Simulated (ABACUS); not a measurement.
**Run report: BN, band-structure run**

- system: BN (2 atoms in the cell)
- method: Kohn-Sham DFT of a periodic cell, LDA, PseudoDojo NC SR 0.4.1 LDA standard, no spin polarisation (ABACUS 3.10.1)

The structure derives from a Materials Project entry. It belongs to a series of runs on one base structure; here: bands on the converged density.

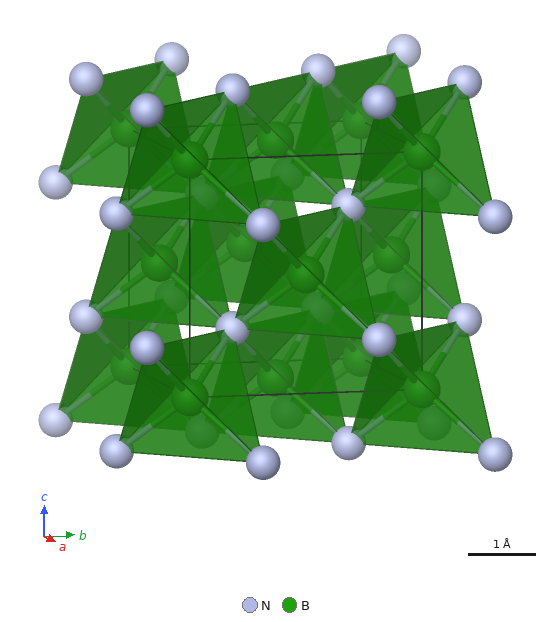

Fig. 1: The structure as given in the input (polyhedral view of the cell 4 times as large as that of the calculation, set on its symmetry axes, seen slightly off an axis; polyhedra are completed across the faces of the cell).

### The input
```
INPUT_PARAMETERS
suffix              BN
calculation         nscf
basis_type          pw
pseudo_dir          ./
symmetry            -1
dft_functional      pz
ecutwfc             84.0
pseudo_rcut         10
nspin               1
nbands              14
ks_solver           dav
smearing_method     fd
smearing_sigma      0.00367493
scf_thr             1e-08
scf_nmax            100
mixing_type         broyden
mixing_beta         0.7
init_chg            file
pw_diag_thr         1e-07
out_band            1
kpar                4
```

### File STRU
```
ATOMIC_SPECIES
N 14.0070 N.upf
B 10.8100 B.upf

LATTICE_CONSTANT
1.8897261246

LATTICE_VECTORS
0.0000000000 1.8130010000 1.8130010000
1.8130010000 0.0000000000 1.8130010000
1.8130010000 1.8130010000 0.0000000000

ATOMIC_POSITIONS
Cartesian

N
0.0
1
0.9065005000 0.9065005000 0.9065005000 1 1 1

B
0.0
1
0.0000000000 0.0000000000 0.0000000000 1 1 1
```

### File KPT
```
K_POINTS
12
Line
0.00000000 0.00000000 0.00000000 10 // G
0.50000000 0.00000000 0.50000000 10 // X
0.50000000 0.25000000 0.75000000 10 // W
0.37500000 0.37500000 0.75000000 10 // K
0.00000000 0.00000000 0.00000000 10 // G
0.50000000 0.50000000 0.50000000 10 // L
0.62500000 0.25000000 0.62500000 10 // U
0.50000000 0.25000000 0.75000000 10 // W
0.50000000 0.50000000 0.50000000 10 // L
0.37500000 0.37500000 0.75000000 1 // K
0.62500000 0.25000000 0.62500000 10 // U
0.50000000 0.00000000 0.50000000 1 // X
```

Hardware: 4 threads of Intel Xeon (Sapphire Rapids), 16 GiB of memory available, shared host.

Command:
```bash
OMP_NUM_THREADS=1 mpirun -np 4 abacus > log
```

### The program's output
```
ABACUS v3.10.1

               Atomic-orbital Based Ab-initio Computation at UStc

 ------------------------------------------------------------------------------------

 READING GENERAL INFORMATION
                           global_out_dir = OUT.BN/
                           global_in_card = INPUT
                               pseudo_dir = ./
                              orbital_dir =
                                    DSIZE = 4
                                    GSIZE = 1

 READING UNITCELL INFORMATION
                                    ntype = 2
                  lattice constant (Bohr) = 1.88973
              lattice constant (Angstrom) = 1

 READING ATOM TYPE 1
                               atom label = N
                      L=0, number of zeta = 1
                      L=1, number of zeta = 1
                      L=2, number of zeta = 1
             number of atom for this type = 1

 READING ATOM TYPE 2
                               atom label = B
                      L=0, number of zeta = 1
                      L=1, number of zeta = 1
                      L=2, number of zeta = 1
             number of atom for this type = 1

                        TOTAL ATOM NUMBER = 2
CARTESIAN COORDINATES ( UNIT =       1.889726124600 Bohr ).
    atom                   x                   y                   z     mag                  vx                  vy                  vz
tauc_N1            0.9065005000        0.9065005000        0.9065005000  0.0000        0.0000000000        0.0000000000        0.0000000000
tauc_B1            0.0000000000        0.0000000000        0.0000000000  0.0000        0.0000000000        0.0000000000        0.0000000000

                          Volume (Bohr^3) = 80.4305
                             Volume (A^3) = 11.9186

 Lattice vectors: (Cartesian coordinate: in unit of a_0)
                   +0              +1.813              +1.813
               +1.813                  +0              +1.813
               +1.813              +1.813                  +0
 Reciprocal vectors: (Cartesian coordinate: in unit of 2 pi/a_0)
            -0.275786           +0.275786           +0.275786
            +0.275786           -0.275786           +0.275786
            +0.275786           +0.275786           -0.275786
 The esolver type has been set to : ksdft_pw

                PAO radial cut off (Bohr) = 10

 Read in pseudopotential file is N.upf
                     pseudopotential type = NC
          exchange-correlation functional = SLAPWNOGXNOGC
                 nonlocal core correction = 1
                        valence electrons = 5
                                     lmax = 1
                           number of zeta = 2
                     number of projectors = 4
                           L of projector = 0
                           L of projector = 0
                           L of projector = 1
                           L of projector = 1
 XC functional updated to : pz
          exchange-correlation functional = PZ
                PAO radial cut off (Bohr) = 10

 Read in pseudopotential file is B.upf
                     pseudopotential type = NC
          exchange-correlation functional = SLAPWNOGXNOGC
                 nonlocal core correction = 1
                        valence electrons = 3
                                     lmax = 1
                           number of zeta = 2
                     number of projectors = 4
                           L of projector = 0
                           L of projector = 0
                           L of projector = 1
                           L of projector = 1
 XC functional updated to : pz
          exchange-correlation functional = PZ
     initial pseudo atomic orbital number = 8

 SETUP THE ELECTRONS NUMBER
             electron number of element N = 5
       total electron number of element N = 5
             electron number of element B = 3
       total electron number of element B = 3
            AUTOSET number of electrons:  = 8
                           occupied bands = 4
                                   NBANDS = 14
                                   NLOCAL = 18

 SETUP THE PLANE WAVE BASIS
 energy cutoff for charge/potential (unit:Ry) = 336
            fft grid for charge/potential = [ 30, 30, 30 ]
                        fft grid division = [ 1, 1, 1 ]
        big fft grid for charge/potential = [ 30, 30, 30 ]
                                     nbxx = 27000
                                     nrxx = 27000

 SETUP PLANE WAVES FOR CHARGE/POTENTIAL
                    number of plane waves = 8363
                         number of sticks = 547

 PARALLEL PW FOR CHARGE/POTENTIAL
     PROC   COLUMNS(POT)             PW
        1            547           8363
 --------------- sum -------------------
        1            547           8363
                            number of |g| = 135
                                  max |g| = 30.1189
                                  min |g| = 0

----------- Double Check Mixing Parameters Begin ------------
mixing_type: broyden
mixing_beta: 0.7
mixing_gg0: 1
mixing_gg0_min: 0.1
mixing_ndim: 8
----------- Double Check Mixing Parameters End ------------

 SETUP K-POINTS
                                    nspin = 1
                                   nkstot = 102
K-POINTS DIRECT COORDINATES
 KPOINTS    DIRECT_X    DIRECT_Y    DIRECT_Z  WEIGHT
       1  0.00000000  0.00000000  0.00000000  1.0000
       2  0.05000000  0.00000000  0.05000000  1.0000
       3  0.10000000  0.00000000  0.10000000  1.0000
       4  0.15000000  0.00000000  0.15000000  1.0000
       5  0.20000000  0.00000000  0.20000000  1.0000
       6  0.25000000  0.00000000  0.25000000  1.0000
       7  0.30000000  0.00000000  0.30000000  1.0000
       8  0.35000000  0.00000000  0.35000000  1.0000
       9  0.40000000  0.00000000  0.40000000  1.0000
      10  0.45000000  0.00000000  0.45000000  1.0000
      11  0.50000000  0.00000000  0.50000000  1.0000
      12  0.50000000  0.02500000  0.52500000  1.0000
      13  0.50000000  0.05000000  0.55000000  1.0000
      14  0.50000000  0.07500000  0.57500000  1.0000
      15  0.50000000  0.10000000  0.60000000  1.0000
      16  0.50000000  0.12500000  0.62500000  1.0000
      17  0.50000000  0.15000000  0.65000000  1.0000
      18  0.50000000  0.17500000  0.67500000  1.0000
      19  0.50000000  0.20000000  0.70000000  1.0000
      20  0.50000000  0.22500000  0.72500000  1.0000
      21  0.50000000  0.25000000  0.75000000  1.0000
      22  0.48750000  0.26250000  0.75000000  1.0000
      23  0.47500000  0.27500000  0.75000000  1.0000
      24  0.46250000  0.28750000  0.75000000  1.0000
      25  0.45000000  0.30000000  0.75000000  1.0000
      26  0.43750000  0.31250000  0.75000000  1.0000
      27  0.42500000  0.32500000  0.75000000  1.0000
      28  0.41250000  0.33750000  0.75000000  1.0000
      29  0.40000000  0.35000000  0.75000000  1.0000
      30  0.38750000  0.36250000  0.75000000  1.0000
[... 72 further k points ...]

           k-point number in this process = 26
       minimum distributed K point number = 25

[... K-POINTS CARTESIAN COORDINATES: 26 rows ...]

[... K-POINTS DIRECT COORDINATES: 26 rows ...]

 SETUP PLANE WAVES FOR WAVE FUNCTIONS
     energy cutoff for wavefunc (unit:Ry) = 84
              fft grid for wave functions = [ 30, 30, 30 ]
                    number of plane waves = 1459
                         number of sticks = 163

 PARALLEL PW FOR WAVE FUNCTIONS
     PROC   COLUMNS(POT)             PW
        1            163           1459
 --------------- sum -------------------
        1            163           1459

 SETUP NONLOCAL PSEUDOPOTENTIALS IN PLANE WAVE BASIS
 N non-local projectors:
 projector 1 L=0
 projector 2 L=0
 projector 3 L=1
 projector 4 L=1
 B non-local projectors:
 projector 1 L=0
 projector 2 L=0
 projector 3 L=1
 projector 4 L=1
      TOTAL NUMBER OF NONLOCAL PROJECTORS = 16

 Init Non-Local PseudoPotential table :
 Init Non-Local-Pseudopotential done.

                                     npwx = 1054

 Make real space PAO into reciprocal space.
       max mesh points in Pseudopotential = 1001
     dq(describe PAO in reciprocal space) = 0.01
                                    max q = 1104

 number of pseudo atomic orbitals for N is 2
WARNING: norm of atomic wavefunction # 2 of atomic type N is 0.999999, renormalized

 number of pseudo atomic orbitals for B is 2
WARNING: norm of atomic wavefunction # 1 of atomic type B is 0.999999, renormalized
WARNING: norm of atomic wavefunction # 2 of atomic type B is 0.999896, renormalized

 -------------------------------------------
 NONSELF-CONSISTENT
 -------------------------------------------
                                 init_chg = file
 try to read charge from file
 Read in the charge density: OUT.BN//BN-CHARGE-DENSITY.restart

 PW ALGORITHM --------------- ION=   1  ELEC=   1--------------------------------
 k(1/102) Iter steps (avg)=11 threshold=1e-07
 k(2/102) Iter steps (avg)=12 threshold=1e-07
 k(3/102) Iter steps (avg)=12 threshold=1e-07
 k(4/102) Iter steps (avg)=12 threshold=1e-07
 k(5/102) Iter steps (avg)=10 threshold=1e-07
 k(6/102) Iter steps (avg)=15 threshold=1e-07
 k(7/102) Iter steps (avg)=17 threshold=1e-07
 k(8/102) Iter steps (avg)=18 threshold=1e-07
 k(9/102) Iter steps (avg)=23 threshold=1e-07
 k(10/102) Iter steps (avg)=17 threshold=1e-07
 k(11/102) Iter steps (avg)=13 threshold=1e-07
 k(12/102) Iter steps (avg)=14 threshold=1e-07
 k(13/102) Iter steps (avg)=13 threshold=1e-07
 k(14/102) Iter steps (avg)=15 threshold=1e-07
 k(15/102) Iter steps (avg)=16 threshold=1e-07
 k(16/102) Iter steps (avg)=18 threshold=1e-07
 k(17/102) Iter steps (avg)=25 threshold=1e-07
 k(18/102) Iter steps (avg)=19 threshold=1e-07
 k(19/102) Iter steps (avg)=17 threshold=1e-07
 k(20/102) Iter steps (avg)=20 threshold=1e-07
 k(21/102) Iter steps (avg)=20 threshold=1e-07
 k(22/102) Iter steps (avg)=17 threshold=1e-07
 k(23/102) Iter steps (avg)=19 threshold=1e-07
 k(24/102) Iter steps (avg)=19 threshold=1e-07
 k(25/102) Iter steps (avg)=18 threshold=1e-07
 k(26/102) Iter steps (avg)=20 threshold=1e-07
[... levels at 26 k points of this process ...]

 Density error is 0.00000000000
                          Error Threshold = 1.00000000000e-07
----------------------------------------------------------
     Energy           Rydberg                 eV
----------------------------------------------------------
 E_KohnSham     -26.8938422438       -365.9094956293
 E_KS(sigma->0) -26.8938422438       -365.9094956293
 E_Harris       -26.8938422438       -365.9094956293
 E_band         1.7163056959         23.3515369746
 E_one_elec     4.4922179384         61.1197606206
 E_Hartree      3.5600583133         48.4370782734
 E_xc           -8.6852556937        -118.1689660207
 E_Ewald        -26.2608628019       -357.2973685026
 E_entropy(-TS) 0.0000000000         0.0000000000
 E_descf        0.0000000000         0.0000000000
 E_exx          0.0000000000         0.0000000000
 E_Fermi        0.9442109480         12.8466490070
----------------------------------------------------------

 charge density convergence is achieved
 final etot is -365.90949563 eV
 EFERMI = 12.846649007 eV

 STATE ENERGY(eV) AND OCCUPATIONS    NSPIN == 1
 1/26 kpoint (Cartesian) = 0.0000 0.0000 0.0000 (1037 pws)
       1       -9.19150      0.0196078
       2        10.7697      0.0196078
       3        10.7697      0.0196078
       4        10.7697      0.0196078
       5        19.4678    6.04558e-60
       6        19.4678    6.04558e-60
       7        19.4678    6.04558e-60
       8        21.0594    9.07121e-74
       9        35.0657        0.00000
      10        38.8140        0.00000
      11        38.8140        0.00000
      12        38.8705        0.00000
      13        38.8705        0.00000
      14        38.8705        0.00000

 2/26 kpoint (Cartesian) = 0.0000 0.027579 0.0000 (1022 pws)
       1       -9.11050      0.0196078
       2        10.5550      0.0196078
       3        10.5605      0.0196078
       4        10.5605      0.0196078
       5        19.3302    9.47981e-59
       6        19.7416    2.53403e-62
       7        19.7416    2.53403e-62
       8        21.3057    6.58238e-76
       9        34.7521        0.00000
      10        36.3750        0.00000
      11        38.9274        0.00000
      12        39.0849        0.00000
      13        39.0849        0.00000
      14        41.4244        0.00000

 3/26 kpoint (Cartesian) = 0.0000 0.055157 0.0000 (1014 pws)
       1       -8.86859      0.0196078
       2        9.96021      0.0196078
       3        10.0127      0.0196078
       4        10.0127      0.0196078
       5        19.0084    5.91178e-56
       6        20.4811    9.56189e-69
       7        20.4811    9.56189e-69
       8        21.8722    7.90215e-81
       9        32.6576        0.00000
      10        36.0909        0.00000
      11        39.2677        0.00000
      12        39.7229        0.00000
      13        39.7229        0.00000
      14        43.0291        0.00000

 4/26 kpoint (Cartesian) = 0.0000 0.082736 0.0000 (1022 pws)
       1       -8.46937      0.0196078
       2        9.09043      0.0196078
       3        9.28433      0.0196078
       4        9.28433      0.0196078
       5        18.5822    2.97607e-52
       6        21.5232    8.49236e-78
       7        21.5232    8.49236e-78
       8        22.4489    7.73181e-86
       9        30.4726        0.00000
      10        36.5479        0.00000
      11        39.8349        0.00000
      12        40.7662        0.00000
      13        40.7662        0.00000
      14        44.0435        0.00000

 5/26 kpoint (Cartesian) = 0.0000 0.11031 0.0000 (1026 pws)
       1       -7.91962      0.0196078
       2        8.04117      0.0196078
       3        8.50781      0.0196078
       4        8.50781      0.0196078
       5        18.0696    8.44669e-48
       6        22.6532    1.30061e-87
       7        22.7271    2.96519e-88
       8        22.7271    2.96519e-88
       9        29.0971        0.00000
      10        37.0587        0.00000
      11        40.6287        0.00000
      12        42.1681        0.00000
      13        42.1681        0.00000
      14        45.1352        0.00000

 6/26 kpoint (Cartesian) = 0.0000 0.13789 0.0000 (1022 pws)
       1       -7.23109      0.0196078
       2        6.87784      0.0196078
       3        7.76856      0.0196078
       4        7.76856      0.0196078
       5        17.4776    1.17015e-42
       6        22.2359    5.47014e-84
       7        23.9942        0.00000
       8        23.9942        0.00000
       9        28.7922        0.00000
      10        37.4480        0.00000
      11        41.6492        0.00000
      12        43.8057        0.00000
      13        43.8057        0.00000
      14        46.5864        0.00000

[... levels at 20 further k points ...]

 --------------------------------------------
 !FINAL_ETOT_IS -365.9094956292629 eV
 --------------------------------------------

 Output bands in file: OUT.BN/BANDS_1.dat
```

### Standard output
```
ABACUS v3.10.1

               Atomic-orbital Based Ab-initio Computation at UStc

 dft_functional readin is: pz
 dft_functional in pseudopot file is: SLAPWNOGXNOGC
 Please make sure this is what you need
 dft_functional readin is: pz
 dft_functional in pseudopot file is: SLAPWNOGXNOGC
 Please make sure this is what you need
 UNIFORM GRID DIM        : 30 * 30 * 30
 UNIFORM GRID DIM(BIG)   : 30 * 30 * 30
 ---------------------------------------------------------
 ---------------------------------------------------------
 SPIN    KPOINTS         PROCESSORS  THREADS
 1       102             4           4
 ---------------------------------------------------------
 Use plane wave basis
 ---------------------------------------------------------
 ELEMENT NATOM       XC
 N       1
 B       1
 ---------------------------------------------------------
 Initial plane wave basis and FFT box
 ---------------------------------------------------------
 -------------------------------------------
 NONSELF-CONSISTENT :
 -------------------------------------------
 START CHARGE      : file
 ITER       ETOT/eV          EDIFF/eV         DRHO     TIME/s
 DA1     -3.65909496e+02   0.00000000e+00   0.0000e+00   2.60
```

### Summary

| quantity | value |
| --- | --- |
| outcome | converged |
| space group (tolerance 0.01 Å) | F-43m (216) |
| electrons treated | 8 |
| Fermi energy of the self-consistent step | 12.630 eV |
| gap on the band path | 4.40 eV |
| wall time | 3 s (CPU time 12 s) |
| peak memory | 0.36 GiB |
